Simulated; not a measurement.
**GaBN (doublet): PBE, BLYP, r2SCAN, PBE0, B3LYP over vertical spin and charge gaps and displaced geometries, cc-pVDZ**

Aim: run GaBN (doublet) with these functionals over vertical spin and charge gaps and displaced geometries, and hold them against the top wave-function level at the same points.

Method: cc-pVDZ, all electrons in the functionals; program: unnamed code, Gaussian basis.

Plan: PBE, BLYP, r2SCAN, PBE0, B3LYP, at charge 0, doublet; charge 0, quartet; charge 1, singlet; charge 1, triplet; displaced geometry v1; displaced geometry v2 (not every functional at every point).

38 further runs of the same task are left out: 7 for a known fault of the program, 12 that didn't finish, 19 set aside as unsound or not needed. Runs told in other sessions of the task aren't counted.

### Step 1. What is computed

The geometry is a PBE0/def2-TZVP stationary point (not a proven minimum). No spin-orbit coupling is included. The filled d shell of Ga may be among the frozen orbitals whatever the setting's name suggests.

3 atoms, charge 0, spin multiplicity 2.

Atoms are counted from 1 here; the program's logs count them from 0.

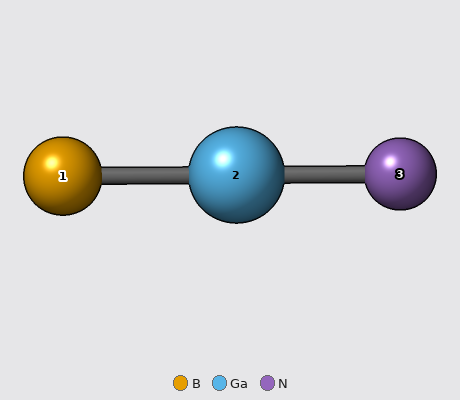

The structure; boron amber, gallium blue, nitrogen purple; atoms are numbered from 1 in the order of the file.

Coordinates:

```xyz
3
BGaN
B     0.00000    0.00000    1.87742
Ga    0.00000    0.00000   -0.03640
N     0.00000    0.00000   -1.84102
```

No dispersion term is added. B3LYP takes the VWN-RPA correlation.

The geometry shown and the zero of energy belong to the point charge 0, doublet. The yardstick, UCCSD(T), and other wave-function levels (R restricted, U unrestricted, valence and pair active spaces) come from earlier runs.

### Step 2. PBE, charge 0, doublet

Input file in.yaml:

```yaml
crystal:
  periodic: [false, false, false]
  atoms:
    - {symbol: B, position_ang: [0.000000, 0.000000, 1.877417]}
    - {symbol: Ga, position_ang: [0.000000, 0.000000, -0.036400]}
    - {symbol: N, position_ang: [0.000000, 0.000000, -1.841017]}
basis:
  gaussian: {orbitals: cc-pVDZ}
magnetization: {spin_polarized: true, initial_magnetization: 1}
hamiltonian: {xc: {name: PBE}}
output: {orbitals: {seedname: orbitals}}
```

Started as:

```bash
$ dft run in.yaml --threads 1 --pin off --events-out ev --progress --plain --max-ram 2393MiB
```

Log, cut to the lines that bear on the results:

```text
Functional definition: PBE
  name "PBE"
  cite "Perdew, Burke & Ernzerhof, Phys. Rev. Lett. 77, 3865 (1996) doi:10.1103/PhysRevLett.77.3865"
  parent pbe
[...]
730 factors; their error is unknown
[...]
mean field -54525.44482298 eV, -2003.7731385705 hartree, gradient 1.1e-5 eV, S^2 1.829494; 12 other end points of the search recorded, 0 dependent functions left out
reference -54525.44485522 eV, -2003.7731397554 hartree; 22, 21 occupied and 33, 34 virtual orbitals, 730 factors
Total energy: -54525.44485522 eV, -2003.7731397554 hartree
```

It took 16 s on 1 thread of Arm Neoverse V1, shared host.

From the report: ⟨S²⟩ of the determinant 1.829 (pure doublet: 0.75). The determinant of PBE (⟨S²⟩ 1.83) is far from a pure spin state, so its energy mixes those of several spin states; that is harmless only where they are near-degenerate.

### Step 3. PBE, charge 0, quartet

Edit in.yaml of step 2 so:

```diff
@@ -8,3 +8,3 @@
   gaussian: {orbitals: cc-pVDZ}
-magnetization: {spin_polarized: true, initial_magnetization: 1}
+magnetization: {spin_polarized: true, initial_magnetization: 3}
 hamiltonian: {xc: {name: PBE}}
```

The command is unchanged.

Log, cut to the lines that bear on the results:

```text
Functional definition: PBE
  name "PBE"
  cite "Perdew, Burke & Ernzerhof, Phys. Rev. Lett. 77, 3865 (1996) doi:10.1103/PhysRevLett.77.3865"
  parent pbe
[...]
730 factors; their error is unknown
[...]
mean field -54524.88935410 eV, -2003.7527254657 hartree, gradient 3.7e-6 eV, S^2 3.785149; 12 other end points of the search recorded, 0 dependent functions left out
reference -54524.88938628 eV, -2003.7527266484 hartree; 23, 20 occupied and 32, 35 virtual orbitals, 730 factors
Total energy: -54524.88938628 eV, -2003.7527266484 hartree
```

Run time: 12 s. Hardware: 1 thread of Arm Neoverse V1, shared host.

From the report: ⟨S²⟩ of the determinant 3.785 (pure quartet: 3.75).

From charge 0, doublet: +0.555 eV.

### Step 4. PBE, charge 1, singlet

Edit in.yaml of step 3 so:

```diff
@@ -8,3 +8,4 @@
   gaussian: {orbitals: cc-pVDZ}
-magnetization: {spin_polarized: true, initial_magnetization: 3}
+total_charge: 1
+magnetization: {spin_polarized: true, initial_magnetization: 0}
 hamiltonian: {xc: {name: PBE}}
```

The command is unchanged.

Log, cut to the lines that bear on the results:

```text
Functional definition: PBE
  name "PBE"
  cite "Perdew, Burke & Ernzerhof, Phys. Rev. Lett. 77, 3865 (1996) doi:10.1103/PhysRevLett.77.3865"
  parent pbe
[...]
730 factors; their error is unknown
[...]
mean field -54516.46864390 eV, -2003.4432700735 hartree, gradient 9.6e-6 eV, S^2 1.653222; 17 other end points of the search recorded, 0 dependent functions left out
reference -54516.46868044 eV, -2003.4432714164 hartree; 21, 21 occupied and 34, 34 virtual orbitals, 730 factors
Total energy: -54516.46868044 eV, -2003.4432714164 hartree
```

Run time: 21 s. Hardware: 1 thread of Arm Neoverse V1, shared host.

From the report: ⟨S²⟩ of the determinant 1.653 (pure singlet: 0.00). The determinant of PBE (⟨S²⟩ 1.65) is far from a pure spin state, so its energy mixes those of several spin states; that is harmless only where they are near-degenerate.

From charge 0, doublet: +8.976 eV.

### Step 5. PBE, charge 1, triplet

Edit in.yaml of step 4 so:

```diff
@@ -9,3 +9,3 @@
 total_charge: 1
-magnetization: {spin_polarized: true, initial_magnetization: 0}
+magnetization: {spin_polarized: true, initial_magnetization: 2}
 hamiltonian: {xc: {name: PBE}}
```

Same command.

Log, cut to the lines that bear on the results:

```text
Functional definition: PBE
  name "PBE"
  cite "Perdew, Burke & Ernzerhof, Phys. Rev. Lett. 77, 3865 (1996) doi:10.1103/PhysRevLett.77.3865"
  parent pbe
[...]
730 factors; their error is unknown
[...]
mean field -54516.36191087 eV, -2003.4393477073 hartree, gradient 8.8e-6 eV, S^2 2.499536; 14 other end points of the search recorded, 0 dependent functions left out
reference -54516.36194618 eV, -2003.4393490047 hartree; 22, 20 occupied and 33, 35 virtual orbitals, 730 factors
Total energy: -54516.36194618 eV, -2003.4393490047 hartree
```

It took 17 s on 1 thread of Arm Neoverse V1, shared host.

From the report: ⟨S²⟩ of the determinant 2.500 (pure triplet: 2.00).

From charge 0, doublet: +9.083 eV.

### Step 6. PBE, displaced geometry v1

Input file in.yaml:

```yaml
crystal:
  periodic: [false, false, false]
  atoms:
    - {symbol: B, position_ang: [-0.015433, -0.009008, 1.899057]}
    - {symbol: Ga, position_ang: [-0.016266, -0.025151, -0.025913]}
    - {symbol: N, position_ang: [0.031698, 0.034159, -1.873144]}
basis:
  gaussian: {orbitals: cc-pVDZ}
magnetization: {spin_polarized: true, initial_magnetization: 1}
hamiltonian: {xc: {name: PBE}}
output: {orbitals: {seedname: orbitals}}
```

Same command.

Log, cut to the lines that bear on the results:

```text
Functional definition: PBE
  name "PBE"
  cite "Perdew, Burke & Ernzerhof, Phys. Rev. Lett. 77, 3865 (1996) doi:10.1103/PhysRevLett.77.3865"
  parent pbe
[...]
730 factors; their error is unknown
[...]
mean field -54525.42035569 eV, -2003.7722394144 hartree, gradient 1.6e-5 eV, S^2 1.906530; 7 other end points of the search recorded, 0 dependent functions left out
reference -54525.42038798 eV, -2003.7722406010 hartree; 22, 21 occupied and 33, 34 virtual orbitals, 730 factors
Total energy: -54525.42038798 eV, -2003.7722406010 hartree
```

Wall time 17 s (1 thread of Arm Neoverse V1, shared host).

From the report: ⟨S²⟩ of the determinant 1.907 (pure doublet: 0.75). The determinant of PBE (⟨S²⟩ 1.91) is far from a pure spin state, so its energy mixes those of several spin states; that is harmless only where they are near-degenerate.

From charge 0, doublet: +0.024 eV.

### Step 7. PBE, displaced geometry v2

Input file in.yaml:

```yaml
crystal:
  periodic: [false, false, false]
  atoms:
    - {symbol: B, position_ang: [0.084376, 0.005225, 1.872415]}
    - {symbol: Ga, position_ang: [-0.080498, 0.013599, -0.029809]}
    - {symbol: N, position_ang: [-0.003878, -0.018825, -1.842606]}
basis:
  gaussian: {orbitals: cc-pVDZ}
magnetization: {spin_polarized: true, initial_magnetization: 1}
hamiltonian: {xc: {name: PBE}}
output: {orbitals: {seedname: orbitals}}
```

The command is unchanged.

Log, cut to the lines that bear on the results:

```text
Functional definition: PBE
  name "PBE"
  cite "Perdew, Burke & Ernzerhof, Phys. Rev. Lett. 77, 3865 (1996) doi:10.1103/PhysRevLett.77.3865"
  parent pbe
[...]
730 factors; their error is unknown
[...]
mean field -54525.42881245 eV, -2003.7725501944 hartree, gradient 1.9e-5 eV, S^2 1.848395; 10 other end points of the search recorded, 0 dependent functions left out
reference -54525.42884451 eV, -2003.7725513725 hartree; 22, 21 occupied and 33, 34 virtual orbitals, 730 factors
Total energy: -54525.42884451 eV, -2003.7725513725 hartree
```

Run time: 17 s. Hardware: 1 thread of Arm Neoverse V1, shared host.

From the report: ⟨S²⟩ of the determinant 1.848 (pure doublet: 0.75). The determinant of PBE (⟨S²⟩ 1.85) is far from a pure spin state, so its energy mixes those of several spin states; that is harmless only where they are near-degenerate.

From charge 0, doublet: +0.016 eV.

### Step 8. BLYP, charge 0, doublet

Input file in.yaml:

```yaml
crystal:
  periodic: [false, false, false]
  atoms:
    - {symbol: B, position_ang: [0.000000, 0.000000, 1.877417]}
    - {symbol: Ga, position_ang: [0.000000, 0.000000, -0.036400]}
    - {symbol: N, position_ang: [0.000000, 0.000000, -1.841017]}
basis:
  gaussian: {orbitals: cc-pVDZ}
magnetization: {spin_polarized: true, initial_magnetization: 1}
hamiltonian: {xc: {name: BLYP}}
```

Same command.

Log, cut to the lines that bear on the results:

```text
Functional definition: BLYP
  name "BLYP"
  cite "Becke, Phys. Rev. A 38, 3098 (1988) doi:10.1103/PhysRevA.38.3098"
  cite "Lee, Yang & Parr, Phys. Rev. B 37, 785 (1988) doi:10.1103/PhysRevB.37.785"
[...]
730 factors; their error is unknown
[...]
mean field -54537.63314915 eV, -2004.2210512957 hartree, gradient 8.6e-6 eV, S^2 1.660977; 11 other end points of the search recorded, 0 dependent functions left out
reference -54537.63340545 eV, -2004.2210607148 hartree; 22, 21 occupied and 33, 34 virtual orbitals, 730 factors
Total energy: -54537.63340545 eV, -2004.2210607148 hartree
```

Wall time 16 s (1 thread of Arm Neoverse V1, shared host).

From the report: ⟨S²⟩ of the determinant 1.661 (pure doublet: 0.75). The determinant of BLYP (⟨S²⟩ 1.66) is far from a pure spin state, so its energy mixes those of several spin states; that is harmless only where they are near-degenerate.

### Step 9. BLYP, charge 1, singlet

Edit in.yaml of step 8 so:

```diff
@@ -8,3 +8,4 @@
   gaussian: {orbitals: cc-pVDZ}
-magnetization: {spin_polarized: true, initial_magnetization: 1}
+total_charge: 1
+magnetization: {spin_polarized: true, initial_magnetization: 0}
 hamiltonian: {xc: {name: BLYP}}
```

The command is unchanged.

Log, cut to the lines that bear on the results:

```text
Functional definition: BLYP
  name "BLYP"
  cite "Becke, Phys. Rev. A 38, 3098 (1988) doi:10.1103/PhysRevA.38.3098"
  cite "Lee, Yang & Parr, Phys. Rev. B 37, 785 (1988) doi:10.1103/PhysRevB.37.785"
[...]
730 factors; their error is unknown
[...]
mean field -54528.84061772 eV, -2003.8979317256 hartree, gradient 6.3e-6 eV, S^2 1.580138; 11 other end points of the search recorded, 0 dependent functions left out
reference -54528.84089296 eV, -2003.8979418405 hartree; 21, 21 occupied and 34, 34 virtual orbitals, 730 factors
Total energy: -54528.84089296 eV, -2003.8979418405 hartree
```

Wall time 18 s (1 thread of Arm Neoverse V1, shared host).

From the report: ⟨S²⟩ of the determinant 1.580 (pure singlet: 0.00). The determinant of BLYP (⟨S²⟩ 1.58) is far from a pure spin state, so its energy mixes those of several spin states; that is harmless only where they are near-degenerate.

From charge 0, doublet: +8.793 eV.

### Step 10. r2SCAN, charge 0, doublet

Edit in.yaml of step 9 so:

```diff
@@ -8,4 +8,4 @@
   gaussian: {orbitals: cc-pVDZ}
-total_charge: 1
-magnetization: {spin_polarized: true, initial_magnetization: 0}
-hamiltonian: {xc: {name: BLYP}}
+magnetization: {spin_polarized: true, initial_magnetization: 1}
+hamiltonian: {xc: {name: r2SCAN}}
+output: {forces: true}
```

Same command.

Log:

```text
Functional definition: r2SCAN
  name "r2SCAN"
  cite "Furness, Kaplan, Ning, Perdew & Sun, J. Phys. Chem. Lett. 11, 8208 (2020) doi:10.1021/acs.jpclett.0c02405"
  cite "Furness, Kaplan, Ning, Perdew & Sun, J. Phys. Chem. Lett. 11, 9248 (2020) doi:10.1021/acs.jpclett.0c03077"
  parent r2scan
  parameter k0 = 0.174
  parameter k1 = 0.065
  parameter a1 = 4.9479
  exchange = r2scan_x(k0 = k0, k1 = k1, a1 = a1)
  correlation = r2scan_c
730 factors; their error is unknown
mean field evaluation 1: about -54506.6171 eV, gradient 6.5e1 eV
mean field evaluation 2: about -54211.7666 eV, gradient 1.4e2 eV
mean field evaluation 4: about -54518.4837 eV, gradient 4.9e1 eV
mean field evaluation 8: about -54522.9881 eV, gradient 4.4e1 eV
mean field evaluation 16: about -54534.6294 eV, gradient 5.6e-6 eV
mean field evaluation 32: about -54534.2541 eV, gradient 1.3e0 eV
mean field evaluation 64: about -54533.7228 eV, gradient 1.3e-3 eV
mean field evaluation 96: about -54534.1871 eV, gradient 1.5e0 eV
mean field evaluation 128: about -54533.6267 eV, gradient 8.4e0 eV
mean field evaluation 160: about -54534.0997 eV, gradient 1.1e0 eV
mean field -54534.62935674 eV, -2004.1106639608 hartree, gradient 2.4e-5 eV, S^2 2.167989; 12 other end points of the search recorded, 0 dependent functions left out
the calculation of the forces begins
reference -54534.62936976 eV, -2004.1106644392 hartree; 22, 21 occupied and 33, 34 virtual orbitals, 730 factors
Total energy: -54534.62936976 eV, -2004.1106644392 hartree
Atom 0 at     0.000000     0.000000     1.877417 Å, force     0.000000     0.000000     0.262311 eV/Å
Atom 1 at     0.000000     0.000000    -0.036400 Å, force    -0.000000    -0.000000    -0.246572 eV/Å
Atom 2 at     0.000000     0.000000    -1.841017 Å, force     0.000000     0.000000    -0.015739 eV/Å
Dipole moment:    -0.000000     0.000000     0.342017 e Å
```

It took 49 s on 1 thread of Arm Neoverse V1, shared host.

From the report: ⟨S²⟩ of the determinant 2.168 (pure doublet: 0.75). The determinant of r2SCAN (⟨S²⟩ 2.17) is far from a pure spin state, so its energy mixes those of several spin states; that is harmless only where they are near-degenerate.

### Step 11. r2SCAN, charge 0, quartet

Edit in.yaml of step 10 so:

```diff
@@ -8,3 +8,3 @@
   gaussian: {orbitals: cc-pVDZ}
-magnetization: {spin_polarized: true, initial_magnetization: 1}
+magnetization: {spin_polarized: true, initial_magnetization: 3}
 hamiltonian: {xc: {name: r2SCAN}}
```

Same command.

Log:

```text
Functional definition: r2SCAN
  name "r2SCAN"
  cite "Furness, Kaplan, Ning, Perdew & Sun, J. Phys. Chem. Lett. 11, 8208 (2020) doi:10.1021/acs.jpclett.0c02405"
  cite "Furness, Kaplan, Ning, Perdew & Sun, J. Phys. Chem. Lett. 11, 9248 (2020) doi:10.1021/acs.jpclett.0c03077"
  parent r2scan
  parameter k0 = 0.174
  parameter k1 = 0.065
  parameter a1 = 4.9479
  exchange = r2scan_x(k0 = k0, k1 = k1, a1 = a1)
  correlation = r2scan_c
730 factors; their error is unknown
mean field evaluation 1: about -54526.4820 eV, gradient 3.6e1 eV
mean field evaluation 2: about -54401.6816 eV, gradient 1.0e2 eV
mean field evaluation 4: about -54500.5891 eV, gradient 5.9e1 eV
mean field evaluation 8: about -54534.0255 eV, gradient 2.4e0 eV
mean field evaluation 16: about -54534.0726 eV, gradient 2.5e-1 eV
mean field evaluation 32: about -54531.8514 eV, gradient 1.1e1 eV
mean field evaluation 64: about -54534.0788 eV, gradient 2.6e0 eV
mean field evaluation 96: about -54531.9108 eV, gradient 9.9e0 eV
mean field evaluation 128: about -54533.8825 eV, gradient 3.1e0 eV
mean field -54534.13895593 eV, -2004.0926420633 hartree, gradient 3.8e-5 eV, S^2 4.035559; 14 other end points of the search recorded, 0 dependent functions left out
the calculation of the forces begins
reference -54534.13896847 eV, -2004.0926425243 hartree; 23, 20 occupied and 32, 35 virtual orbitals, 730 factors
Total energy: -54534.13896847 eV, -2004.0926425243 hartree
Atom 0 at     0.000000     0.000000     1.877417 Å, force     0.000000    -0.000000     1.198958 eV/Å
Atom 1 at     0.000000     0.000000    -0.036400 Å, force    -0.000000     0.000000    -0.994636 eV/Å
Atom 2 at     0.000000     0.000000    -1.841017 Å, force     0.000000    -0.000000    -0.204321 eV/Å
Dipole moment:    -0.000000     0.000000     0.385978 e Å
```

Run time: 40 s. Hardware: 1 thread of Arm Neoverse V1, shared host.

From the report: ⟨S²⟩ of the determinant 4.036 (pure quartet: 3.75).

From charge 0, doublet: +0.490 eV.

### Step 12. r2SCAN, charge 1, singlet

Edit in.yaml of step 11 so:

```diff
@@ -8,4 +8,4 @@
   gaussian: {orbitals: cc-pVDZ}
-magnetization: {spin_polarized: true, initial_magnetization: 3}
+total_charge: 1
+magnetization: {spin_polarized: true, initial_magnetization: 0}
 hamiltonian: {xc: {name: r2SCAN}}
-output: {forces: true}
```

Launched as before.

Log, cut to the lines that bear on the results:

```text
Functional definition: r2SCAN
  name "r2SCAN"
  cite "Furness, Kaplan, Ning, Perdew & Sun, J. Phys. Chem. Lett. 11, 8208 (2020) doi:10.1021/acs.jpclett.0c02405"
  cite "Furness, Kaplan, Ning, Perdew & Sun, J. Phys. Chem. Lett. 11, 9248 (2020) doi:10.1021/acs.jpclett.0c03077"
  parent r2scan
[...]
730 factors; their error is unknown
[...]
mean field -54525.74620285 eV, -2003.7842140766 hartree, gradient 1.1e-5 eV, S^2 1.815927; 18 other end points of the search recorded, 0 dependent functions left out
reference -54525.74621642 eV, -2003.7842145753 hartree; 21, 21 occupied and 34, 34 virtual orbitals, 730 factors
Total energy: -54525.74621642 eV, -2003.7842145753 hartree
```

It took 55 s on 1 thread of Arm Neoverse V1, shared host.

From the report: ⟨S²⟩ of the determinant 1.816 (pure singlet: 0.00). The determinant of r2SCAN (⟨S²⟩ 1.82) is far from a pure spin state, so its energy mixes those of several spin states; that is harmless only where they are near-degenerate.

From charge 0, doublet: +8.883 eV.

### Step 13. r2SCAN, charge 1, triplet

Edit in.yaml of step 12 so:

```diff
@@ -9,3 +9,3 @@
 total_charge: 1
-magnetization: {spin_polarized: true, initial_magnetization: 0}
+magnetization: {spin_polarized: true, initial_magnetization: 2}
 hamiltonian: {xc: {name: r2SCAN}}
```

Same command.

Log, cut to the lines that bear on the results:

```text
Functional definition: r2SCAN
  name "r2SCAN"
  cite "Furness, Kaplan, Ning, Perdew & Sun, J. Phys. Chem. Lett. 11, 8208 (2020) doi:10.1021/acs.jpclett.0c02405"
  cite "Furness, Kaplan, Ning, Perdew & Sun, J. Phys. Chem. Lett. 11, 9248 (2020) doi:10.1021/acs.jpclett.0c03077"
  parent r2scan
[...]
730 factors; their error is unknown
[...]
mean field -54525.52211196 eV, -2003.7759788882 hartree, gradient 6.4e-6 eV, S^2 2.737279; 17 other end points of the search recorded, 0 dependent functions left out
reference -54525.52212525 eV, -2003.7759793765 hartree; 22, 20 occupied and 33, 35 virtual orbitals, 730 factors
Total energy: -54525.52212525 eV, -2003.7759793765 hartree
```

It took 49 s on 1 thread of Arm Neoverse V1, shared host.

From the report: ⟨S²⟩ of the determinant 2.737 (pure triplet: 2.00). The determinant of r2SCAN (⟨S²⟩ 2.74) is far from a pure spin state, so its energy mixes those of several spin states; that is harmless only where they are near-degenerate.

From charge 0, doublet: +9.107 eV.

### Step 14. r2SCAN, displaced geometry v1

Input file in.yaml:

```yaml
crystal:
  periodic: [false, false, false]
  atoms:
    - {symbol: B, position_ang: [-0.015433, -0.009008, 1.899057]}
    - {symbol: Ga, position_ang: [-0.016266, -0.025151, -0.025913]}
    - {symbol: N, position_ang: [0.031698, 0.034159, -1.873144]}
basis:
  gaussian: {orbitals: cc-pVDZ}
magnetization: {spin_polarized: true, initial_magnetization: 1}
hamiltonian: {xc: {name: r2SCAN}}
```

Same command.

Log, cut to the lines that bear on the results:

```text
Functional definition: r2SCAN
  name "r2SCAN"
  cite "Furness, Kaplan, Ning, Perdew & Sun, J. Phys. Chem. Lett. 11, 8208 (2020) doi:10.1021/acs.jpclett.0c02405"
  cite "Furness, Kaplan, Ning, Perdew & Sun, J. Phys. Chem. Lett. 11, 9248 (2020) doi:10.1021/acs.jpclett.0c03077"
  parent r2scan
[...]
730 factors; their error is unknown
[...]
mean field -54534.61329465 eV, -2004.1100736897 hartree, gradient 3.9e-5 eV, S^2 2.229493; 12 other end points of the search recorded, 0 dependent functions left out
reference -54534.61330762 eV, -2004.1100741665 hartree; 22, 21 occupied and 33, 34 virtual orbitals, 730 factors
Total energy: -54534.61330762 eV, -2004.1100741665 hartree
```

Run time: 69 s. Hardware: 1 thread of Arm Neoverse V1, shared host.

From the report: ⟨S²⟩ of the determinant 2.229 (pure doublet: 0.75). The determinant of r2SCAN (⟨S²⟩ 2.23) is far from a pure spin state, so its energy mixes those of several spin states; that is harmless only where they are near-degenerate.

From charge 0, doublet: +0.016 eV.

(Continued in part 2 of 3.)
